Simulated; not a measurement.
# Run report: SrTiO3 (charge +10), single-point calculation

System: SrTiO3 (Pm-3m, 5 atoms in the cell, total charge +10).
Method: DFT, PBE, plane waves, PAW, no spin polarisation.

The structure derives from an entry of the Crystallography Open Database. Some settings of this run were made unusual or wrong on purpose.

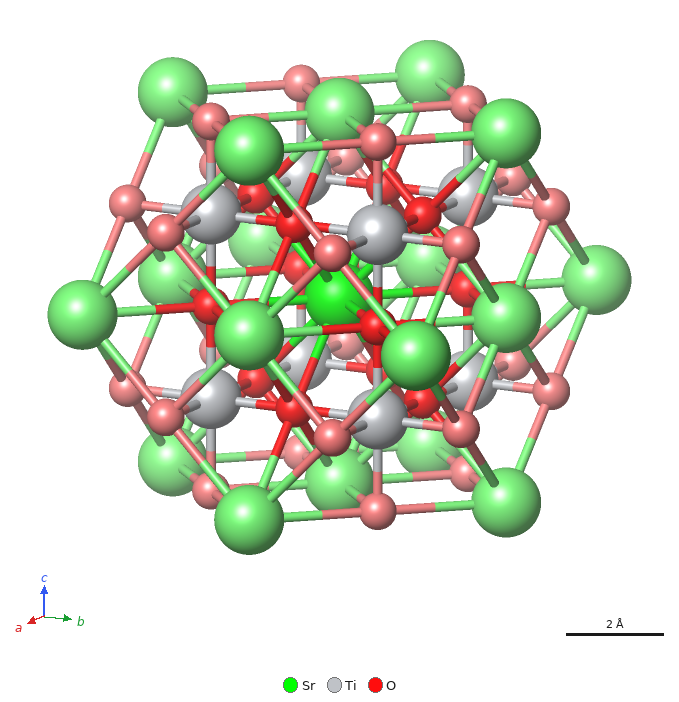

**Figure 1.** The structure as given in the input (ball-and-stick view of the cell of the calculation, seen at an oblique angle; neighbours outside the cell are drawn fainter).

## The input
```yaml
crystal:
  lattice:
    - [3.9364041186, 0.0, 0.0]
    - [0.0, 3.9364041186, 0.0]
    - [0.0, 0.0, 3.9364041186]
  atoms:
    - { symbol: Sr, position: [0.5, 0.5, 0.5] }
    - { symbol: Ti, position: [0.0, 0.0, 0.0] }
    - { symbol: O, position: [0.5, 0.0, 0.0] }
    - { symbol: O, position: [0.0, 0.5, 0.0] }
    - { symbol: O, position: [0.0, 0.0, 0.5] }
basis:
  ecutwfc: 420
kpoints:
  mp_grid: { grid: [8, 8, 8] }
hamiltonian:
  xc: pbe
scf:
  occupations: { method: gaussian, width: 0.02 }
  max_iter: 80
output:
  forces: true
  eigenvalues: true
  stress: true
total_charge: 10
```

Run on 2 threads of Intel Xeon (Sapphire Rapids), 32 GiB of memory available, shared host.

Launch command:
```bash
dft run input.yaml --threads 2 --pin off --max-ram 5120MiB --backend cpu --events-out ev --progress --plain --runs-dir out
```

## Output
```
Engine: dft, x86_64-unknown-linux-gnu
Pseudopotentials: kind: paw
Pseudopotential: Sr, paw, valence charge 10, recommended cutoff 420 eV (normal), Sr.paw
Pseudopotential: Ti, paw, valence charge 12, recommended cutoff 420 eV (normal), Ti.paw
Pseudopotential: O, paw, valence charge 6, recommended cutoff 420 eV (normal), O.paw
Functional definition: PBE
  parameter kappa = 0.804
  parameter beta = 0.06672455060314922
  exchange = pbe_x(kappa = kappa, mu = beta*pi^2/3)
  correlation = pbe_c(beta = beta)
Crystal: 5 atoms, lattice volume = 60.996 Å³
Basis set: ecut = 420 eV, 1213 PW (Γ), exchange–correlation on 54×54×54 points (8 copies of the dense FFT grid, shifted against one another)
Bands: 20, of which v1, the nominal top of the filled ones, is band 15 counted from 1 (14 counted from 0)
Symmetry: 48 space group operations
Space group: Pm-3m (ITA 221), of the structure as read, at distance tolerance 3.9e-5 Å
k-points: 35 of 512
Non-local potential: Sr, projectors of the file, l = 0: 3, l = 1: 2, l = 2: 2
Non-local potential: Ti, projectors of the file, l = 0: 3, l = 1: 2, l = 2: 3, l = 3: 1
Non-local potential: O, projectors of the file, l = 0: 2, l = 1: 2, l = 2: 1
PAW form: soft (Blöchl's): semilocal exchange-correlation on the pseudo side does not see the compensation charge
PAW one-centre angular grid: Sr, 110 points (default); XC on 64 Gauss nodes
PAW one-centre angular grid: Ti, 590 points (default); XC on 64 Gauss nodes
PAW one-centre angular grid: O, 110 points (default); XC on 64 Gauss nodes
Initial density: superposition of atomic densities (neutral atoms scaled as one to the charged cell's electrons: chi_scale 0, normalization atom), corrected by the library's trained network
Initial wavefunctions: pseudopotential atomic-orbital guess
Functional: x = pbe(κ = 0.804, μ = 0.2195149727645171), c = pbe(β = 0.06672455060314922)
SCF iter   1: F=—  HF=-7897.238662 eV  |F-HF|=—  |Δ(HF+E_count)|=         —  Δρ=1.07e0  dr2=8.42e2  ethr=1.77e-3  ⟨swp⟩=5.0  Hψ=3515  notcnv=0
preconditioner: auto → Kerker (q_TF=auto, 2.424 Å⁻¹)  [metal: Δε(μ)=0.012 eV  Ē_g=9.677 eV  σ=0.020 eV  W_gap=0.32  n_scr=18 (ndim 8)  ℏωp=22.3 eV  f_vac=0.001  D(μ)=24.51/eV (n_scr^D=618)]
SCF iter   2: F=—  HF=-7855.639337 eV  |F-HF|=—  |Δ(HF+E_count)|=    4.16e1  Δρ=7.27e-1  dr2=2.96e2  ethr=1.77e-3  ⟨swp⟩=3.7  Hψ=2464  notcnv=0  defer=3
SCF iter   3: F=—  HF=-7816.592303 eV  |F-HF|=—  |Δ(HF+E_count)|=    3.90e1  Δρ=2.94e-1  dr2=3.43e1  ethr=1.77e-3  ⟨swp⟩=4.0  Hψ=2429  notcnv=0  defer=11
SCF iter   4: F=—  HF=-7809.854373 eV  |F-HF|=—  |Δ(HF+E_count)|=    6.74e0  Δρ=1.86e-1  dr2=1.59e1  ethr=1.77e-3  ⟨swp⟩=2.6  Hψ=1704  notcnv=0  defer=12
SCF iter   5: F=—  HF=-7805.729614 eV  |F-HF|=—  |Δ(HF+E_count)|=    4.12e0  Δρ=1.14e-1  dr2=1.13e1  ethr=1.77e-3  ⟨swp⟩=3.7  Hψ=2192  notcnv=0  defer=18
SCF iter   6: F=—  HF=-7805.333475 eV  |F-HF|=—  |Δ(HF+E_count)|=   3.96e-1  Δρ=2.78e-2  dr2=3.08e-1  ethr=1.77e-3  ⟨swp⟩=2.9  Hψ=1548  notcnv=0  defer=26
SCF iter   7: F=—  HF=-7805.388589 eV  |F-HF|=—  |Δ(HF+E_count)|=   5.51e-2  Δρ=2.13e-2  dr2=4.99e-1  ethr=1.03e-3  ⟨swp⟩=1.0  Hψ=722  notcnv=0  defer=26
SCF iter   8: F=—  HF=-7805.370587 eV  |F-HF|=—  |Δ(HF+E_count)|=   1.80e-2  Δρ=1.56e-2  dr2=2.37e-1  ethr=1.03e-3  ⟨swp⟩=1.0  Hψ=674  notcnv=0  defer=26
SCF iter   9: F=—  HF=-7805.349402 eV  |F-HF|=—  |Δ(HF+E_count)|=   2.12e-2  Δρ=5.93e-3  dr2=2.94e-2  ethr=7.90e-4  ⟨swp⟩=1.1  Hψ=721  notcnv=0  defer=24
SCF iter  10: F=—  HF=-7805.346667 eV  |F-HF|=—  |Δ(HF+E_count)|=   2.73e-3  Δρ=2.20e-4  dr2=4.73e-5  ethr=9.79e-5  ⟨swp⟩=1.9  Hψ=903  notcnv=0  defer=23
SCF iter  11: F=—  HF=-7805.347836 eV  |F-HF|=—  |Δ(HF+E_count)|=   1.17e-3  Δρ=1.90e-4  dr2=3.39e-5  ethr=1.58e-7  ⟨swp⟩=2.1  Hψ=1218  notcnv=0  defer=23
SCF iter  12: F=—  HF=-7805.347834 eV  |F-HF|=—  |Δ(HF+E_count)|=   2.44e-6  Δρ=8.39e-5  dr2=5.27e-6  ethr=1.13e-7  ⟨swp⟩=2.2  Hψ=835  notcnv=0  defer=23
SCF iter  13: F=—  HF=-7805.347833 eV  |F-HF|=—  |Δ(HF+E_count)|=   4.96e-7  Δρ=3.40e-5  dr2=1.13e-6  ethr=1.76e-8  ⟨swp⟩=1.7  Hψ=744  notcnv=0  defer=23
SCF iter  14: F=-7805.347833 eV  HF=-7805.347833 eV  |F-HF|=3.02e-9  |Δ(HF+E_count)|=   1.07e-7  Δρ=2.98e-6  dr2=4.14e-9  ethr=3.33e-10  ⟨swp⟩=5.7  Hψ=3116  notcnv=0
SCF 1 converged in 14 iterations: F = -7805.347833 eV  dr2 = 4.14e-9
  greatest PAW one-centre occupation: 0.999 electrons in one spin orbital (limit 2), on the Ti atom at site 1 (counted from 0), in its partial waves of l = 0
```

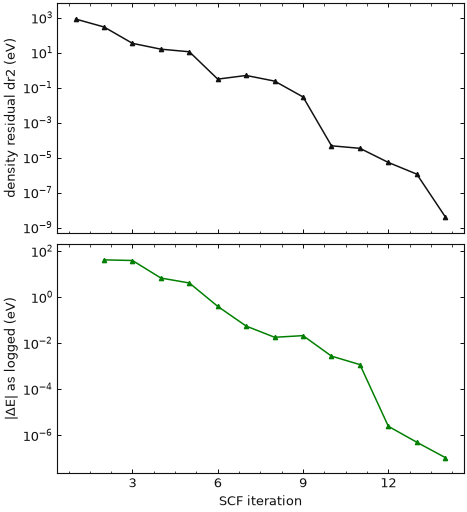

**Figure 2.** Convergence of the self-consistent field: density residual dr2 and size of the energy change against the SCF iteration. The residual falls almost steadily, with no more than small rises.

```
SCF converged after 14 iterations
Free energy (F): -7805.347833 eV
Harris-Foulkes:  -7805.347833 eV  (|F-HF|=3.02e-9)
Internal energy: -7805.345941 eV  (E = F + TS)
E sigma→0 (E₀):  -7805.346887 eV
Entropy (-TS):   -0.001892 eV (-0.378 meV/atom)
Fermi energy:    1.041241 eV
--- Per-component energies (eV) ---
  E_band       = -391.307398
  E_kinetic    = 829.435742
  E_local      = -2185.067729  (includes V_loc(G=0)·N_el)
  E_nonlocal   = 301.494110
  E_hartree    = 679.072027
  E_xc         = -386.511748
  E_vxc        = -428.307384  (∫ρ·V_xc dr)
  E_paw        = -4175.537441  (= ΣΔE_a)
  E_vpaw       = -267.011341  (= ΣTr[D̂ρ^β])
  E_aug_tail   = 0.004906  (compensation charges beyond the density's cutoff)
  E_ewald      = -2868.235809
  E_smearing   = -0.001892  (= −TS)
  E_closure    = -0.000000  (closes the sum)
  E_deformation_potential = 201.180053  (in the stress; not in F)
  Σ components = -7805.347833   (vs F -7805.347833, Δ=0.00e0)
--- Forces (eV/Å), atoms counted from 1 ---
  atom   1  Sr     0.00000000    -0.00000000    -0.00000000
  atom   2  Ti    -0.00000000     0.00000000     0.00000000
  atom   3  O     -0.00000000    -0.00000000     0.00000000
  atom   4  O      0.00000000     0.00000000    -0.00000000
  atom   5  O      0.00000000    -0.00000000     0.00000000
  max |Σ_I F_I| component: 2.83e-30 eV/Å
--- Stress (GPa, compression-positive) ---
      158.528203       0.000000       0.000000
        0.000000     158.528203       0.000000
        0.000000      -0.000000     158.528203
  P = ⅓ Tr σ = 158.5282 GPa (1585.282 kbar)
--- Band table (eV; the first three rows and the last of 35) ---
  k-point 0: bands = ["-51.1630", "-27.2382", "-27.2382", "-27.2382", "-18.7743", "-14.4960", "-14.1627", "-14.1627", "-0.9192", "-0.9192", "-0.9192", "0.7735", "0.7735", "0.7735", "1.2745", "1.2745", "1.2745", "1.7431", "1.7431", "1.7431"]
  k-point 1: bands = ["-51.1628", "-27.2492", "-27.2379", "-27.2379", "-18.7674", "-14.4762", "-14.1617", "-14.1286", "-0.8860", "-0.8860", "-0.8812", "0.5719", "0.7583", "0.7583", "1.2470", "1.2470", "1.2633", "1.6232", "1.7049", "1.7049"]
  k-point 2: bands = ["-51.1624", "-27.2755", "-27.2373", "-27.2373", "-18.7506", "-14.4549", "-14.1591", "-14.0163", "-0.7985", "-0.7985", "-0.7951", "0.1044", "0.6961", "0.6961", "1.2099", "1.2099", "1.2365", "1.3607", "1.6007", "1.6007"]
  k-point 34: bands = ["-51.1598", "-27.3078", "-27.3078", "-27.3078", "-18.6853", "-13.8261", "-13.8261", "-13.8261", "-1.4139", "-1.4139", "-1.4139", "-0.7406", "-0.7300", "-0.7300", "1.2830", "1.2830", "1.2830", "1.7178", "1.7178", "1.7178"]
```

## What the run reported

- outcome: converged
- space group (tolerance 0.01 Å): Pm-3m (221)
- electrons treated: 30
- free energy: −7805.3478 eV
- Fermi energy: 1.041 eV
- gap on the k-point mesh: none (metallic)
- pressure: 158.53 GPa
- largest force (length of the vector): under 0.001 eV/Å
- wall time: 1.8 s (CPU time 3.2 s)
- peak memory: 0.42 GiB

This input holds a deliberate fault: a charge that the system can't hold (`total_charge`). The cell cannot bind or give up so many electrons; the background charge dominates. The program still converged, but the numbers can't be taken as results for the intended system.
